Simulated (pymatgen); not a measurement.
# X-ray and neutron powder patterns of Cs₃Sb

Cs₃Sb, cubic, space group Fm3̄m (No. 225), a = 9.246 Å (computed by DFT). The two patterns below are simulations from the same structure, for Co Kα₁ radiation (1.7890 Å) and neutrons of 1.1545 Å (without magnetic scattering). The axis d doesn’t depend on the wavelength, so lines of the same planes stand at the same place.

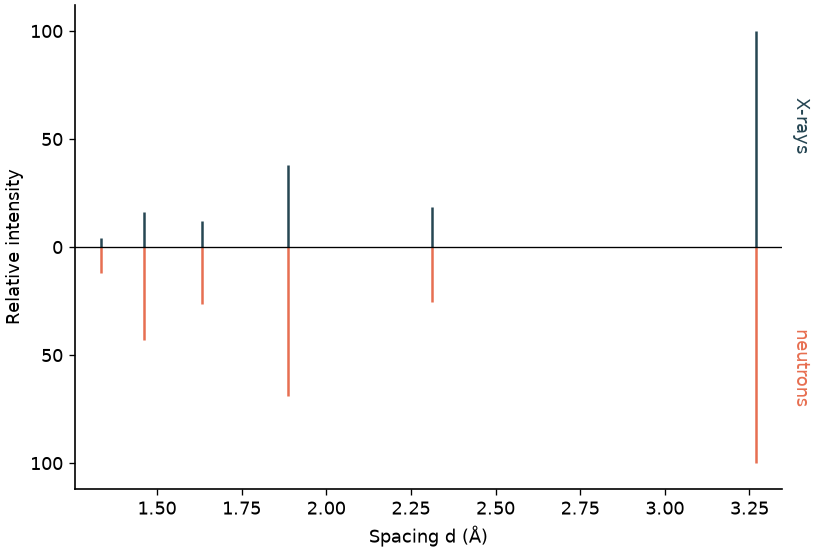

(220), at d = 3.269 Å, is the strongest line with both in the range shown. (422) goes from 38 % with X-rays to 69 % with neutrons. X-rays scatter from electrons, so Cs with 55 of them outweighs Sb with 51, and the atoms' scattering falls off towards small d. Neutrons scatter from nuclei, without such a fall-off, and with scattering lengths that have nothing to do with the number of electrons: 5.4 fm for Cs and 5.6 fm for Sb. The X-ray pattern was computed with B factors of 0.3 to 0.4 Å², the neutron pattern with the atoms at rest. Both patterns are scaled to their strongest line in the range shown; lines under about 0.5 % are missing. The structure is taken as given: this run doesn't tell whether it is the form that the compound takes at room conditions.

Measured cost of the runs behind these results (pymatgen, Cs3Sb), all on 1 thread of Arm Neoverse V1, shared host:

| run | wall time |
| --- | --- |
| X-ray powder pattern | 1.5 s |
| neutron powder pattern | 1.5 s |
